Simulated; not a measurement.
# Relaxation around a Br vacancy in Li₆MgBr₈

A Br vacancy in Li₆MgBr₈, a crystal with space group Fm3̄m: charge state −1, in a supercell of 59 atoms. The atoms were relaxed with PBEsol.

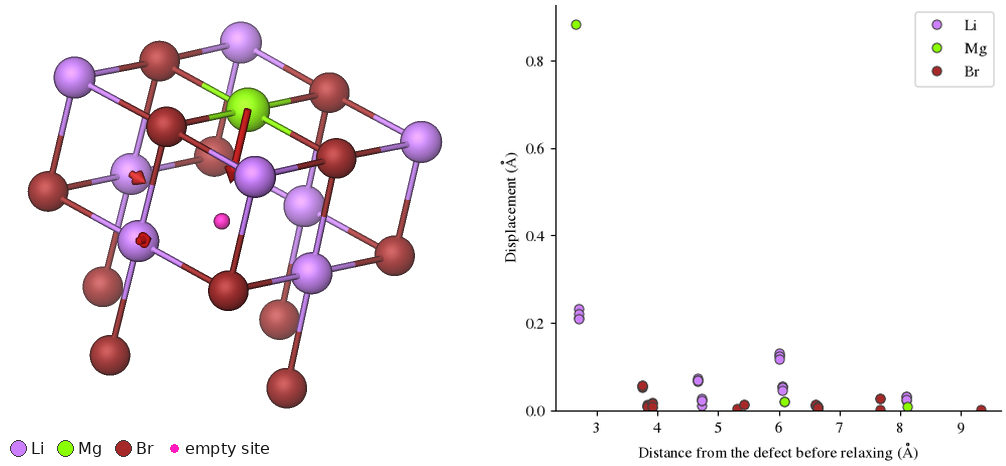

Left: the surroundings of the defect before relaxing, with arrows 2 times as long as the displacements. Right: how far each atom moves.

The nearest neighbours of the empty site are one Mg and four Li. Their distance from it shrinks from 2.70 to 2.35 Å on average. The largest displacement is 0.88 Å; beyond 5.4 Å, half the shortest distance between a defect and its periodic image, no atom moves by more than 0.13 Å.

Measured cost: 79 s on 4 threads of Arm Neoverse V1, shared host (relaxation of atoms, PBEsol, Li24Mg4Br31, 59 atoms, charge -1, k-mesh 1×1×1, cutoff 420 eV).
